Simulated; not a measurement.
# Cu₂O: the best doping with holes

Cuprite (Cu₂O) in the cubic space group Pn3̄m; a = 4.260 Å, at 300 K. Bands from Quantum ESPRESSO (PBE, 10 × 10 × 10 k-points) were interpolated to a fine mesh. The curves assume rigid bands and one relaxation time τ for all carriers.

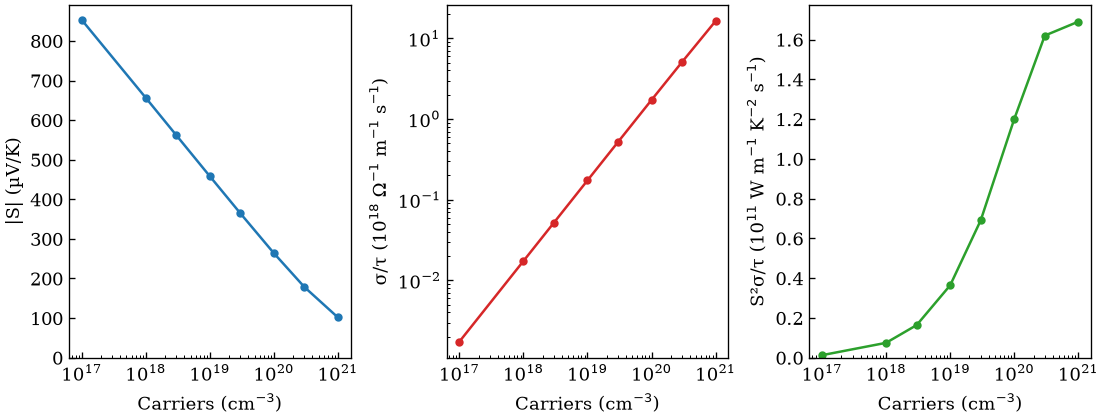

|S| falls with doping while the conductivity rises, so their combination S²σ has a best doping. Here S²σ/τ still rises at 10²¹ cm⁻³, the heaviest doping shown, where |S| is 102 µV/K. To turn this into a power factor one needs τ, which these bands don't give: with τ = 10 fs it would be 17 µW cm⁻¹ K⁻². Dopants may not dissolve in such amounts.

Unless a measurement is named, the values are calculated.

Wall times in the study that this comes from, which may hold more runs than are used here (Quantum ESPRESSO's pw.x, PBE, Cu2O, 6 atoms, cutoff 60 Ry), all on 4 MPI ranks of Arm Neoverse V2, shared host:

| run | k-mesh | dense mesh | wall time |
| --- | --- | --- | --- |
| SCF | 8×8×8 | – | 35 s |
| states at fixed density | 10×10×10 | 10×10×10 | 29 s |
| bands at fixed density | – | – | 93 s |

Each time is that of one step. Some steps read the files of earlier runs, which need not all be listed here.

[This study's Quantum ESPRESSO runs used version 7.5.]
